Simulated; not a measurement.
# C: a line through a two-coordinate scan, part 2 of 2

How does the energy of C (Fmmm, No. 69; 4 atoms in the cell) vary with amplitude of mode 6 (640 cm⁻¹), at amplitude of mode 4 (487 cm⁻¹) = −0.068 Å?

DFT LDA+D3(BJ), scalar-relativistic, plane waves, PAW.

**6. Grid point (−0.068 Å, −0.055 Å)**

input.yaml reads:

```yaml
crystal:
  lattice:
    - [-1.2230445315, 2.1162144647, 0.0]
    - [-1.2230445315, 0.0, -3.1153734075]
    - [-3.6691335946, -2.1162144647, 0.0]
  atoms:
    - { symbol: C, position: [0.2405307797, 0.0393525679, 0.9068594733] }
    - { symbol: C, position: [0.7597027041, -0.0393525679, 0.4263960321] }
    - { symbol: C, position: [0.2508729813, -0.0043010575, 0.5844696702] }
    - { symbol: C, position: [0.7488935349, 0.0043010575, 0.0822748244] }
basis:
  ecutwfc: 520.0
kpoints:
  mp_grid: { grid: [18, 14, 12] }
hamiltonian:
  xc: lda
  pseudopotentials: { kind: paw, paw: { folder: soft_1 } }
  dispersion: d3bj
scf:
  occupations: { method: gaussian, width: 0.15 }
output:
  forces: true
  stress: true
  eigenvalues: true
```

Launch:

```bash
dft run input.yaml --threads 4 --pin off --max-ram 8192MiB --backend cpu --events-out ev --progress --plain --runs-dir out
```

Standard output, shortened:

```text
Warning: <dir> the record states the generating functional pbe (its physics header spells it `PBE`), which answers neither for hamiltonian.xc's functional nor for the lda family's — results may be inconsistent (PPs are generated against a specific XC)
Warning: the engine holds no damping parameters fitted to this dispersion correction and functional, so the run takes those fitted to pbe (hamiltonian.dispersion, under Limitations)
Warning: RAYON_NUM_THREADS=4 ignored (pool sized by the plan → 4); use --threads N
[...]
Pseudopotentials: kind: paw
Pseudopotential: C, paw, valence charge 4, recommended cutoff 420 eV (normal), <dir>
Functional definition: SPW92
[...]
Crystal: 4 atoms, lattice volume = 32.253 Å³
Basis set: ecut = 520 eV, 847 PW (Γ)
Bands: 12, of which v1, the nominal top of the filled ones, is band 8 counted from 1 (7 counted from 0)
Symmetry: 1 space group operations
Space group: P1 (ITA 1), of the structure as read, at distance tolerance 3.2e-5 Å
k-points: 1516 of 3024 (time reversal used)
[...]
SCF iter   1: F=—  HF=-974.803451 eV  |F-HF|=—  |Δ(HF+E_count)|=         —  Δρ=1.38e-1  dr2=5.20e0  ethr=3.10e-3  ⟨swp⟩=5.4  Hψ=101406  notcnv=0
[...]
SCF iter   6: F=-972.407348 eV  HF=-972.407348 eV  |F-HF|=4.92e-9  |Δ(HF+E_count)|=   1.88e-6  Δρ=1.37e-5  dr2=3.32e-8  ethr=6.25e-10  ⟨swp⟩=5.5  Hψ=121078  notcnv=0
[...]
SCF converged after 6 iterations
Free energy (F): -972.407348 eV
[...]
E sigma→0 (E₀):  -972.406909 eV
Entropy (-TS):   -0.000878 eV (-0.219 meV/atom)
Fermi energy:    7.837868 eV
[...]
--- Forces (eV/Å), atoms counted from 1 ---
  atom   1  C      0.02096762    -0.01533265     1.66433968
  atom   2  C      0.00524394    -0.00846240    -1.67131282
  atom   3  C     -0.01240366     0.01584669     0.28172902
  atom   4  C     -0.01380732     0.00794944    -0.27476356
[...]
--- Stress (GPa, compression-positive) ---
       -2.731742      -1.152569      -0.296351
       -1.152569      -1.865453      -0.069742
       -0.296351      -0.069742      -1.526638
  P = ⅓ Tr σ = -2.0413 GPa (-20.413 kbar)
--- Band table (eV; the first three rows and the last of 1516) ---
  k-point 0: bands = ["-11.9233", "-6.2820", "-5.4184", "1.4719", "1.6685", "4.3549", "4.9061", "5.7304", "9.1627", "12.6307", "15.5318", "16.2423"]
[...]
```

Run time: 18 s. Hardware: 4 threads of Arm Neoverse V2, shared host; peak memory 1.1 GiB.

Energy on the map's scale: 202 meV.

**7. Point (−0.068 Å, −0.036 Å)**

input.yaml reads:

```yaml
crystal:
  lattice:
    - [-1.2230445315, 2.1162144647, 0.0]
    - [-1.2230445315, 0.0, -3.1153734075]
    - [-3.6691335946, -2.1162144647, 0.0]
  atoms:
    - { symbol: C, position: [0.2419634862, 0.0335106495, 0.9083046161] }
    - { symbol: C, position: [0.7582699976, -0.0335106495, 0.4249508893] }
    - { symbol: C, position: [0.2523056878, -0.0101429759, 0.585914813] }
    - { symbol: C, position: [0.7474608284, 0.0101429759, 0.0808296816] }
basis:
  ecutwfc: 520.0
kpoints:
  mp_grid: { grid: [18, 14, 12] }
hamiltonian:
  xc: lda
  pseudopotentials: { kind: paw, paw: { folder: soft_1 } }
  dispersion: d3bj
scf:
  occupations: { method: gaussian, width: 0.15 }
output:
  forces: true
  stress: true
  eigenvalues: true
```

Launch:

```bash
dft run input.yaml --threads 4 --pin off --max-ram 8192MiB --backend cpu --events-out ev --progress --plain --runs-dir out
```

Standard output, shortened:

```text
Warning: <dir> the record states the generating functional pbe (its physics header spells it `PBE`), which answers neither for hamiltonian.xc's functional nor for the lda family's — results may be inconsistent (PPs are generated against a specific XC)
Warning: the engine holds no damping parameters fitted to this dispersion correction and functional, so the run takes those fitted to pbe (hamiltonian.dispersion, under Limitations)
Warning: RAYON_NUM_THREADS=4 ignored (pool sized by the plan → 4); use --threads N
[...]
[... 3 set-up lines as earlier in the session ...]
[...]
Crystal: 4 atoms, lattice volume = 32.253 Å³
Basis set: ecut = 520 eV, 847 PW (Γ)
Bands: 12, of which v1, the nominal top of the filled ones, is band 8 counted from 1 (7 counted from 0)
[... 2 set-up lines as earlier in the session ...]
k-points: 1516 of 3024 (time reversal used)
[...]
SCF iter   1: F=—  HF=-974.881620 eV  |F-HF|=—  |Δ(HF+E_count)|=         —  Δρ=1.39e-1  dr2=5.24e0  ethr=3.10e-3  ⟨swp⟩=5.4  Hψ=101369  notcnv=0
[...]
SCF iter   6: F=-972.466055 eV  HF=-972.466055 eV  |F-HF|=1.33e-8  |Δ(HF+E_count)|=   1.31e-6  Δρ=1.38e-5  dr2=3.96e-8  ethr=6.25e-10  ⟨swp⟩=5.4  Hψ=119931  notcnv=0
[...]
SCF converged after 6 iterations
Free energy (F): -972.466055 eV
[...]
E sigma→0 (E₀):  -972.465619 eV
Entropy (-TS):   -0.000873 eV (-0.218 meV/atom)
Fermi energy:    7.834692 eV
[...]
--- Forces (eV/Å), atoms counted from 1 ---
  atom   1  C      0.09330160     0.02689459     1.34301850
  atom   2  C      0.08233431     0.03468793    -1.35342158
  atom   3  C     -0.08697433    -0.02672390    -0.05986164
  atom   4  C     -0.08866409    -0.03485964     0.07024938
[...]
--- Stress (GPa, compression-positive) ---
       -2.107489      -1.212999      -0.247270
       -1.212999      -1.137978      -0.051862
       -0.247269      -0.051863      -1.036908
  P = ⅓ Tr σ = -1.4275 GPa (-14.275 kbar)
--- Band table (eV; the first three rows and the last of 1516) ---
  k-point 0: bands = ["-11.9353", "-6.3031", "-5.4249", "1.4211", "1.6430", "4.3725", "4.8450", "5.7558", "9.2265", "12.5411", "15.5256", "16.2735"]
[...]
```

It took 17 s on 4 threads of Arm Neoverse V2, shared host; peak memory 1.2 GiB.

Energy on the map's scale: 143 meV.

**8. Point (−0.068 Å, 0.000 Å)**

input.yaml reads:

```yaml
crystal:
  lattice:
    - [-1.2230445315, 2.1162144647, 0.0]
    - [-1.2230445315, 0.0, -3.1153734075]
    - [-3.6691335946, -2.1162144647, 0.0]
  atoms:
    - { symbol: C, position: [0.2448288992, 0.0218268127, 0.9111949015] }
    - { symbol: C, position: [0.7554045846, -0.0218268127, 0.4220606039] }
    - { symbol: C, position: [0.2551711008, -0.0218268127, 0.5888050985] }
    - { symbol: C, position: [0.7445954154, 0.0218268127, 0.0779393961] }
basis:
  ecutwfc: 520.0
kpoints:
  mp_grid: { grid: [18, 14, 12] }
hamiltonian:
  xc: lda
  pseudopotentials: { kind: paw, paw: { folder: soft_1 } }
  dispersion: d3bj
scf:
  occupations: { method: gaussian, width: 0.15 }
output:
  forces: true
  stress: true
  eigenvalues: true
```

Launch:

```bash
dft run input.yaml --threads 4 --pin off --max-ram 8192MiB --backend cpu --events-out ev --progress --plain --runs-dir out
```

Standard output, shortened:

```text
Warning: <dir> the record states the generating functional pbe (its physics header spells it `PBE`), which answers neither for hamiltonian.xc's functional nor for the lda family's — results may be inconsistent (PPs are generated against a specific XC)
Warning: the engine holds no damping parameters fitted to this dispersion correction and functional, so the run takes those fitted to pbe (hamiltonian.dispersion, under Limitations)
Warning: RAYON_NUM_THREADS=4 ignored (pool sized by the plan → 4); use --threads N
[...]
[... 3 set-up lines as earlier in the session ...]
[...]
Crystal: 4 atoms, lattice volume = 32.253 Å³
Basis set: ecut = 520 eV, 847 PW (Γ)
Bands: 12, of which v1, the nominal top of the filled ones, is band 8 counted from 1 (7 counted from 0)
Symmetry: 2 space group operations
Space group: P-1 (ITA 2), of the structure as read, at distance tolerance 3.2e-5 Å
k-points: 1516 of 3024
[...]
SCF iter   1: F=—  HF=-974.943894 eV  |F-HF|=—  |Δ(HF+E_count)|=         —  Δρ=1.39e-1  dr2=5.27e0  ethr=3.10e-3  ⟨swp⟩=5.4  Hψ=101299  notcnv=0
[...]
SCF iter   6: F=-972.512549 eV  HF=-972.512549 eV  |F-HF|=2.94e-8  |Δ(HF+E_count)|=   8.01e-7  Δρ=1.35e-5  dr2=5.23e-8  ethr=6.25e-10  ⟨swp⟩=8.1  Hψ=117074  notcnv=0
[...]
SCF converged after 6 iterations
Free energy (F): -972.512549 eV
[...]
E sigma→0 (E₀):  -972.512113 eV
Entropy (-TS):   -0.000871 eV (-0.218 meV/atom)
Fermi energy:    7.832198 eV
[...]
--- Forces (eV/Å), atoms counted from 1 ---
  atom   1  C      0.15009459     0.06143424     0.70971419
  atom   2  C      0.14741688     0.06981898    -0.72288182
  atom   3  C     -0.15009459    -0.06143424    -0.70971419
  atom   4  C     -0.14741688    -0.06981898     0.72288182
[...]
--- Stress (GPa, compression-positive) ---
       -1.592952      -1.265092      -0.208628
       -1.265092      -0.536993      -0.037908
       -0.208628      -0.037908      -0.655254
  P = ⅓ Tr σ = -0.9284 GPa (-9.284 kbar)
--- Band table (eV; the first three rows and the last of 1516) ---
  k-point 0: bands = ["-11.9447", "-6.3199", "-5.4301", "1.3803", "1.6225", "4.3856", "4.7958", "5.7778", "9.2805", "12.4653", "15.5205", "16.2896"]
[...]
```

Run time: 11 s. Hardware: 4 threads of Arm Neoverse V2, shared host; peak memory 0.92 GiB.

Energy on the map's scale: 97 meV.

**9. The line in numbers**

The summary covers parts 1 to 2.

```
amplitude of mode 6 (640 cm⁻¹), largest displacement (Å)  step  energy (meV)  slope (meV per Å)  pressure (GPa)  largest force on an atom (eV/Å)
                                                  −0.091     3           394              −6700           −3.93                             2.35
                                                  −0.073     4           285              −5266           −2.88                             2.00
                                                  −0.055     6           202              −3892           −2.04                             1.67
                                                  −0.036     7           143              −2566           −1.43                             1.36
                                                  −0.018     –           108              −1274           −1.05                             1.05
                                                   0.000     8            97                  0           −0.93                             0.74
                                                   0.018     –           108               1274           −1.05                             1.05
                                                   0.036     –           143               2566           −1.43                             1.36
                                                   0.055     –           202               3892           −2.04                             1.67
                                                   0.073     –           285               5266           −2.88                             2.00
                                                   0.091     –           394               6700           −3.93                             2.35
```

Energies count from the relaxed high-symmetry cell. Rows without a step come from runs not printed here or follow by symmetry. Slopes come from the forces (and the stress, where the cell changes), not from differences of energies.

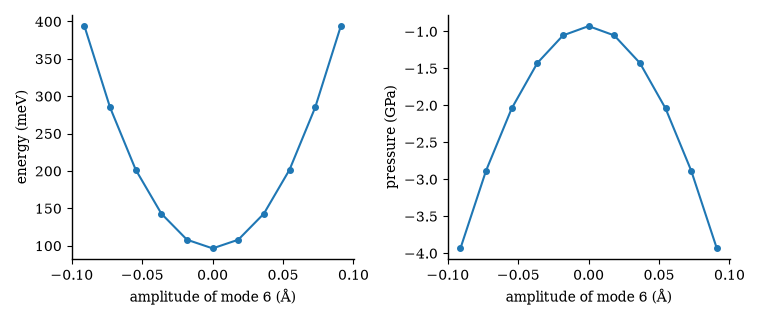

Energy and pressure along the line.

```csv
run,outcome
"step 5, run with xc rpbe, scf.algorithm density_mixing (against step 4)",converged; the pressure goes from -2.9 to 8.8 GPa; the largest force goes from 2.00 to 1.86 eV/Å
```

**Reading.** Along the line the energy is lowest at 0.000 Å, 97 meV from the zero. Energies and slopes round the minimum, fitted together, put the minimum at 0.0000 Å, with a curvature of about 70000 meV per Å². The highest point computed, at −0.091 Å, lies 297 meV above the lowest. This is one cut through a surface in two coordinates; the map's lowest point lies off it.
